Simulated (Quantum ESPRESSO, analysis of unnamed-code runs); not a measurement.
**Vibrations at H_i in MgB2C2 (Pnnm) from displaced atoms (Quantum ESPRESSO)**

Aim: the highest vibrational modes at H_i in MgB2C2 (Pnnm), charge +1, from forces under small displacements. Model: a cell of 60 host atoms with 1 H put in.

Method: Quantum ESPRESSO plane-wave DFT, PBEsol, GBRV 1.5 PBEsol potentials; relaxation and finite-displacement force constants of a defect supercell, in Quantum ESPRESSO 7.5.

**1. The starting structure**

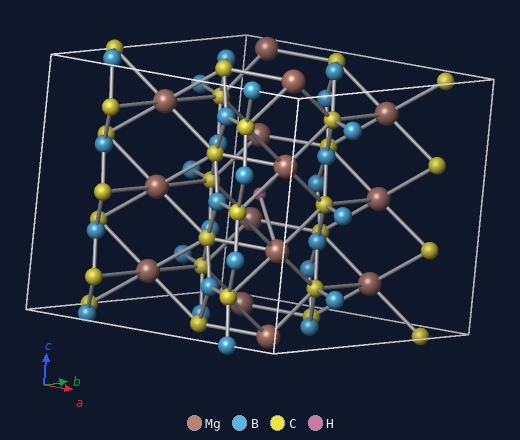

The cell as given, from a free direction (magnesium pink, boron blue, carbon yellow, hydrogen pink). Some periodic images of atoms are drawn too.

The cell holds 61 atoms: 12 Mg, 24 B, 24 C and 1 H. Cell: a = 8.525 Å, b = 8.525 Å, c = 8.298 Å, α = 90.0°, β = 90.0°, γ = 65.6°. It derives from MgB2C2. Nearest the centre at fractional (0.770, 0.185, 0.168): H61 at 0.01 Å, B32 at 2.12 Å, C13 at 2.13 Å, B12 at 2.13 Å, C15 at 2.13 Å, B6 at 2.14 Å, C18 at 2.25 Å, C38 at 2.26 Å. The cell carries charge +1.

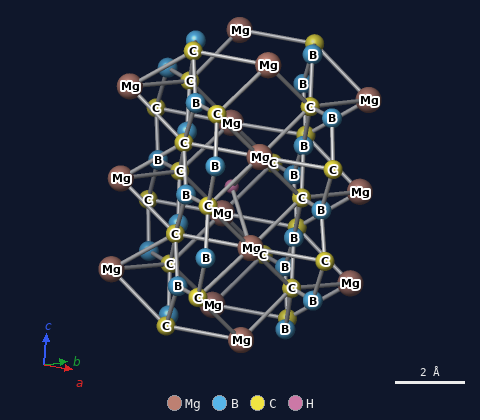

The atoms within 5 Å of the centre.

The host's cell was relaxed beforehand at this level; the supercell's shortest repeat is 8.3 Å, and it is sampled at the zone centre.

**2. Relaxation**

Harmonic modes want a structure without forces; the start is slightly displaced and has no symmetry.

pw.in

```
&CONTROL
  calculation = 'relax'
  prefix = 'pwscf'
  outdir = './tmp'
  pseudo_dir = './pseudo'
  tprnfor = .true.
  disk_io = 'low'
  nstep = 90
  forc_conv_thr = 0.00047
  etot_conv_thr = 0.0001
/
&SYSTEM
  ibrav = 0
  nat = 61
  ntyp = 4
  ecutwfc = 45
  ecutrho = 360
  nbnd = 152
  occupations = 'smearing'
  smearing = 'fd'
  degauss = 0.00073499
  tot_charge = 1
  nosym = .true.
/
&ELECTRONS
  conv_thr = 6d-08
  electron_maxstep = 100
  mixing_beta = 0.5
/
&IONS
  ion_dynamics = 'bfgs'
/
ATOMIC_SPECIES
Mg    24.3050 mg_pbesol_v1.4.uspp.F.UPF
B     10.8100 b_pbesol_v1.4.uspp.F.UPF
C     12.0110 c_pbesol_v1.2.uspp.F.UPF
H      1.0080 h_pbesol_v1.4.uspp.F.UPF
CELL_PARAMETERS angstrom
   4.6182977148    7.1651870480    0.0000000000
  -4.6182977148    7.1651870480    0.0000000000
   0.0000000000    0.0000000000    8.2976533001
ATOMIC_POSITIONS angstrom
Mg    -2.3091304051    3.5870747071    1.3788301489
Mg     2.2957899798    3.5757734622    1.3680675184
Mg     0.0009021540    0.0201032287   -0.0073830978
Mg    -0.0093071235    7.1725346787    0.0053533051
B     -0.5356706003    5.2136771262    1.3825034394
B     -0.5268222661   12.3726579767    1.3760779803
B      0.5087334729    1.9182098350    1.3553161911
B      0.5337254470    9.0837282519    1.3870111821
B     -1.7695457771    8.8074237067   -0.0377513957
B      2.8383202780    8.8095001567    0.0016996348
B     -2.8693527079    5.5129801259   -0.0146777862
B      1.7597644848    5.5360599044   -0.0121130201
C     -0.9943649128    1.5961672532    1.3741882102
C     -0.9955526165    8.7497454154    1.3838989433
C      0.9755012498    5.5834277462    1.4033245680
C      0.9706699171   12.7603634311    1.3847325271
C     -1.3248938261    5.1955011774    0.0114338957
C      3.2850366111    5.1666126727    0.0086503438
C     -3.3058576765    9.1751228208   -0.0009977598
C      1.3252804836    9.1864570056   -0.0101349338
Mg    -2.3061017782    3.5756439103    4.1507356762
Mg     2.2913409395    3.5739040000    4.1458837105
Mg     0.0134814581    0.0171783301    2.7460315165
Mg    -0.0119196355    7.1748905993    2.7359981366
B     -0.5441993620    5.2261748430    4.1676818747
B     -0.5269107555   12.3879129936    4.1432980117
B      0.5334988830    1.9604058421    4.1424062759
B      0.5326966082    9.1080287851    4.1470150934
B     -1.7748563068    8.7935166638    2.7657116114
B      2.8397469531    8.8277195875    2.7756807609
B     -2.8467628256    5.5301721404    2.7607863901
B      1.7876789388    5.5200654317    2.7746351687
C     -1.0132404859    1.5881016060    4.1235035883
C     -1.0244070214    8.7435213001    4.1353277360
C      0.9963378792    5.6159569922    4.1363508023
C      0.9845179334   12.7505537499    4.1562218494
C     -1.3179178611    5.1624059743    2.7764213777
C      3.3108245592    5.1499897917    2.7646967136
C     -3.3024966419    9.1490618974    2.7697820199
C      1.3024024230    9.1794601674    2.7687756221
Mg    -2.3078092601    3.5737280987    6.9129319361
Mg     2.2791826630    3.5656224119    6.9201536804
Mg    -0.0319285056    0.0126991278    5.5055774196
Mg     0.0113510775    7.1525045925    5.5434537330
B     -0.5352875459    5.2045816228    6.9334483147
B     -0.5156262067   12.3918341213    6.9106023394
B      0.5348538095    1.9229256162    6.9311898848
B      0.5291084350    9.1019720929    6.9028116374
B     -1.7812881399    8.7910617936    5.5506249065
B      2.8440893578    8.8247164952    5.5319687357
B     -2.8568167243    5.5152461462    5.5233654010
B      1.7720164299    5.5145174225    5.5272700410
C     -1.0145557075    1.5707987163    6.9395219467
C     -1.0039455855    8.7322770464    6.9197709784
C      1.0149861702    5.5604752782    6.9115832557
C      0.9843962989   12.7210573986    6.9257349841
C     -1.3156234289    5.1665665569    5.5204841947
C      3.3098477071    5.1574054690    5.5296253186
C     -3.3196498565    9.1466376254    5.5518018446
C      1.3076651996    9.1692543721    5.5312620102
H      2.6957704932    6.8309354167    1.4012498175
K_POINTS gamma
```

Command:

```bash
> OMP_NUM_THREADS=1 mpirun -n 4 pw.x -in pw.in > pw.out
```

The log of the run:

```text
[shortened: banners, details of potentials and solvers, and blank lines are left out]
     gamma-point specific algorithms are used
     one sub-group per band group will be used
     scalapack distributed-memory algorithm (size of sub-group:  2*  2 procs)
     bravais-lattice index     =            0
     lattice parameter (alat)  =      16.1091  a.u.
     unit-cell volume          =    3705.8799 (a.u.)^3
     number of atoms/cell      =           61
     number of atomic types    =            4
     number of electrons       =       288.00
     number of Kohn-Sham states=          152
     kinetic-energy cutoff     =      45.0000  Ry
     charge density cutoff     =     360.0000  Ry
     scf convergence threshold =      6.0E-08
     mixing beta               =       0.5000
     number of iterations used =            8  plain     mixing
     energy convergence thresh.=      1.0E-04
     force convergence thresh. =      4.7E-04
     Exchange-correlation= SLA  PW   PSX  PSC
                           (   1   4  10   8   0   0   0)
     nstep                     =           90
     crystal axes: (cart. coord. in units of alat)
               a(1) = (   0.541762   0.840532   0.000000 )
               a(2) = (  -0.541762   0.840532   0.000000 )
               a(3) = (   0.000000   0.000000   0.973379 )
     PseudoPot. # 1 for Mg read from file:
     mg_pbesol_v1.4.uspp.F.UPF
     Pseudo is Ultrasoft, Zval = 10.0
[...]
PseudoPot. # 2 for B  read from file:
     b_pbesol_v1.4.uspp.F.UPF
     Pseudo is Ultrasoft + core correction, Zval =  3.0
     PseudoPot. # 3 for C  read from file:
     c_pbesol_v1.2.uspp.F.UPF
     Pseudo is Ultrasoft + core correction, Zval =  4.0
     PseudoPot. # 4 for H  read from file:
     h_pbesol_v1.4.uspp.F.UPF
     Pseudo is Ultrasoft, Zval =  1.0
     atomic species   valence    mass     pseudopotential
     Mg               10.00    24.30500     Mg( 1.00)
     B                 3.00    10.81000     B ( 1.00)
     C                 4.00    12.01100     C ( 1.00)
     H                 1.00     1.00800     H ( 1.00)
     No symmetry found
     site n.     atom                  positions (alat units)
         1        Mg     tau(   1) = (  -0.2708789   0.4207916   0.1617474  )
         2        Mg     tau(   2) = (   0.2693139   0.4194659   0.1604849  )
         3        Mg     tau(   3) = (   0.0001058   0.0023583  -0.0008661  )
         4        Mg     tau(   4) = (  -0.0010918   0.8413938   0.0006280  )
[...]
number of k points=     1  Fermi-Dirac smearing, width (Ry)=  0.0007
                       cart. coord. in units 2pi/alat
        k(    1) = (   0.0000000   0.0000000   0.0000000), wk =   2.0000000
     Dense  grid:   213744 G-vectors     FFT dimensions: ( 100, 100,  96)
     Smooth grid:    75542 G-vectors     FFT dimensions: (  72,  72,  72)
     starting charge     285.3895, renormalised to     288.0000
     Self-consistent Calculation
     iteration #  1     ecut=    45.00 Ry     beta= 0.50
     total energy              =   -1929.52194186 Ry
     estimated scf accuracy    <       9.84949926 Ry
     iteration #  2     ecut=    45.00 Ry     beta= 0.50
     total energy              =   -1931.19861875 Ry
     estimated scf accuracy    <       1.44011294 Ry
     iteration #  3     ecut=    45.00 Ry     beta= 0.50
     total energy              =   -1931.47313628 Ry
     estimated scf accuracy    <       1.23948076 Ry
[...]
[... 325 further cycles ...]
[...]
estimated scf accuracy    <       0.00000003 Ry
     iteration #  5     ecut=    45.00 Ry     beta= 0.50
     total energy              =   -1931.77461863 Ry
     estimated scf accuracy    <          8.4E-09 Ry
     iteration #  6     ecut=    45.00 Ry     beta= 0.50
     total energy              =   -1931.77461863 Ry
     estimated scf accuracy    <          1.3E-09 Ry
     iteration #  7     ecut=    45.00 Ry     beta= 0.50
     End of self-consistent calculation
          k = 0.0000 0.0000 0.0000 (  9424 PWs)   bands (ev):
   -66.9637 -66.9612 -66.9415 -66.8350 -66.8057 -66.7878 -66.7841 -66.7645
   -66.7607 -66.7309 -66.7268 -66.7204 -33.9794 -33.9601 -33.9375 -33.9366
   -33.9328 -33.9319 -33.9266 -33.9263 -33.9004 -33.8396 -33.8104 -33.8010
   -33.7988 -33.7938 -33.7813 -33.7726 -33.7704 -33.7627 -33.7582 -33.7547
[...]
the Fermi energy is     8.6107 ev
!    total energy              =   -1931.77461863 Ry
     estimated scf accuracy    <          1.5E-10 Ry
     smearing contrib. (-TS)   =       0.00000000 Ry
     internal energy E=F+TS    =   -1931.77461863 Ry
     The total energy is F=E-TS. E is the sum of the following terms:
     one-electron contribution =   -1183.47114015 Ry
     hartree contribution      =     677.96551044 Ry
     xc contribution           =    -358.65242232 Ry
     ewald contribution        =   -1067.61656662 Ry
     convergence has been achieved in   7 iterations
     Forces acting on atoms (cartesian axes, Ry/au):
     atom    1 type  1   force =    -0.00033951   -0.00011597    0.00001287
     atom    2 type  1   force =     0.00020851   -0.00000661   -0.00004929
     atom    3 type  1   force =     0.00027051   -0.00014927   -0.00016588
     atom    4 type  1   force =     0.00002820   -0.00016128   -0.00015627
[...]
Total force =     0.001633     Total SCF correction =     0.000038
     Energy error            =      6.8E-06 Ry
     Gradient error          =      5.7E-04 Ry/Bohr
     number of scf cycles    =  42
     number of bfgs steps    =  41
     energy             old  =   -1931.7746118257 Ry
     energy             new  =   -1931.7746186344 Ry
     CASE: energy            _new < energy            _old
     new trust radius        =       0.0024644430 bohr
     new conv_thr            =       0.0000000006 Ry
ATOMIC_POSITIONS (angstrom)
Mg              -2.3938600387        3.6045661865        1.3818295805
Mg               2.2680864524        3.5897395614        1.3819739368
Mg               0.0937278005       -0.0346255899       -0.0531780772
Mg              -0.0322014558        7.1490476039       -0.0073235181
[...]
Self-consistent Calculation
     iteration #  1     ecut=    45.00 Ry     beta= 0.50
     total energy              =   -1931.77462177 Ry
     estimated scf accuracy    <       0.00000239 Ry
     iteration #  2     ecut=    45.00 Ry     beta= 0.50
     total energy              =   -1931.77462213 Ry
     estimated scf accuracy    <       0.00000074 Ry
     iteration #  3     ecut=    45.00 Ry     beta= 0.50
     total energy              =   -1931.77462230 Ry
     estimated scf accuracy    <       0.00000017 Ry
     iteration #  4     ecut=    45.00 Ry     beta= 0.50
     total energy              =   -1931.77462233 Ry
     estimated scf accuracy    <       0.00000001 Ry
     iteration #  5     ecut=    45.00 Ry     beta= 0.50
     total energy              =   -1931.77462233 Ry
     estimated scf accuracy    <          3.9E-09 Ry
     iteration #  6     ecut=    45.00 Ry     beta= 0.50
     End of self-consistent calculation
          k = 0.0000 0.0000 0.0000 (  9424 PWs)   bands (ev):
   -66.9636 -66.9612 -66.9411 -66.8343 -66.8061 -66.7875 -66.7839 -66.7649
   -66.7611 -66.7312 -66.7271 -66.7208 -33.9793 -33.9600 -33.9374 -33.9362
   -33.9327 -33.9318 -33.9263 -33.9262 -33.9000 -33.8389 -33.8097 -33.8008
   -33.7981 -33.7942 -33.7817 -33.7729 -33.7708 -33.7624 -33.7580 -33.7546
[...]
the Fermi energy is     8.6109 ev
!    total energy              =   -1931.77462233 Ry
     estimated scf accuracy    <          5.1E-10 Ry
     smearing contrib. (-TS)   =       0.00000000 Ry
     internal energy E=F+TS    =   -1931.77462233 Ry
     The total energy is F=E-TS. E is the sum of the following terms:
     one-electron contribution =   -1183.47272861 Ry
     hartree contribution      =     677.96659463 Ry
     xc contribution           =    -358.65267346 Ry
     ewald contribution        =   -1067.61581489 Ry
     convergence has been achieved in   6 iterations
     Forces acting on atoms (cartesian axes, Ry/au):
     atom    1 type  1   force =    -0.00019407   -0.00007799    0.00001213
     atom    2 type  1   force =     0.00020183   -0.00003512   -0.00009165
     atom    3 type  1   force =     0.00018798    0.00000279   -0.00004955
     atom    4 type  1   force =     0.00003509   -0.00005618   -0.00005109
[...]
Total force =     0.001212     Total SCF correction =     0.000090
     Energy error            =      3.7E-06 Ry
     Gradient error          =      3.1E-04 Ry/Bohr
     bfgs converged in  43 scf cycles and  42 bfgs steps
     (criteria: energy <  1.0E-04 Ry, force <  4.7E-04 Ry/Bohr)
     End of BFGS Geometry Optimization
     Final energy             =   -1931.7746223315 Ry
Begin final coordinates
ATOMIC_POSITIONS (angstrom)
Mg              -2.3938600387        3.6045661865        1.3818295805
Mg               2.2680864524        3.5897395614        1.3819739368
Mg               0.0937278005       -0.0346255899       -0.0531780772
Mg              -0.0322014558        7.1490476039       -0.0073235181
[...]
End final coordinates
   JOB DONE.
```

Wall time 11 min (4 MPI ranks of Arm Neoverse V1, shared host); peak memory 1.3 GiB; 44 min of CPU time.

(Continued in part 2 of 2.)

[Logs are printed without paths, hosts, clocks, repeated set-up lines and the standing remarks that a program may print on its own settings, such as how far it seeks lower states.]

[Hosts, paths, dates, database ids (printed as entryN), source tags and the programs' standing remarks are cut or masked in the printed files.]
